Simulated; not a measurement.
# Thermal expansion of Pt

Pt in the cubic space group Fm3̄m, a = 3.918 Å. Computed with PBEsol phonons from the program in the quasi-harmonic approximation.

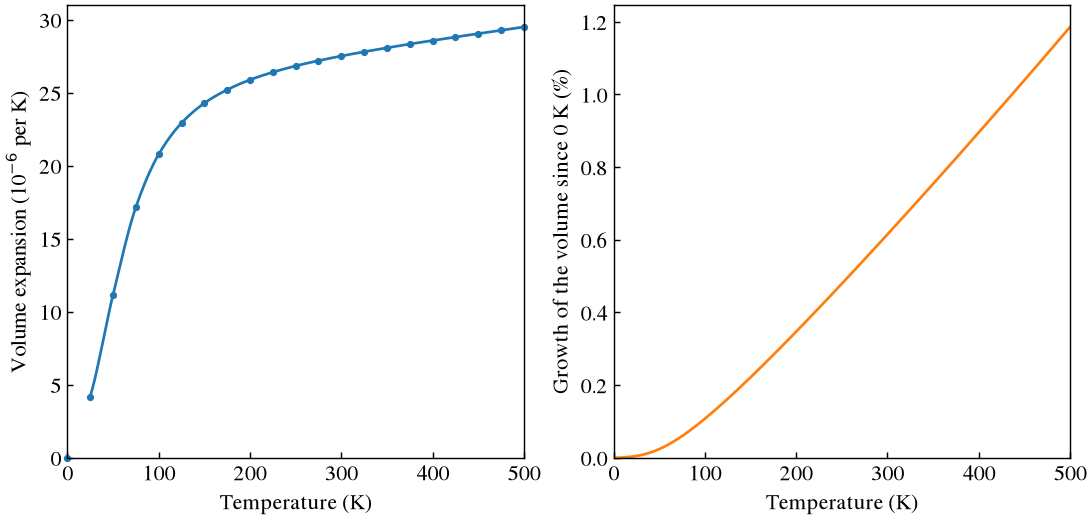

At 300 K the volume grows by 27.5 × 10⁻⁶ per kelvin, which is 9.2 × 10⁻⁶ for a length. From 0 to 500 K the volume grows by 1.19 % in all. The quasi-harmonic approximation behind this lets the phonons depend on the volume and on nothing else, which fails near melting.

Run time: 78 s on 8 threads of Arm Neoverse V2, shared host (DFPT phonons, PBEsol, Pt, 1 atom, k-mesh 20×20×20, cutoff 420 eV, q-mesh 4×4×4).
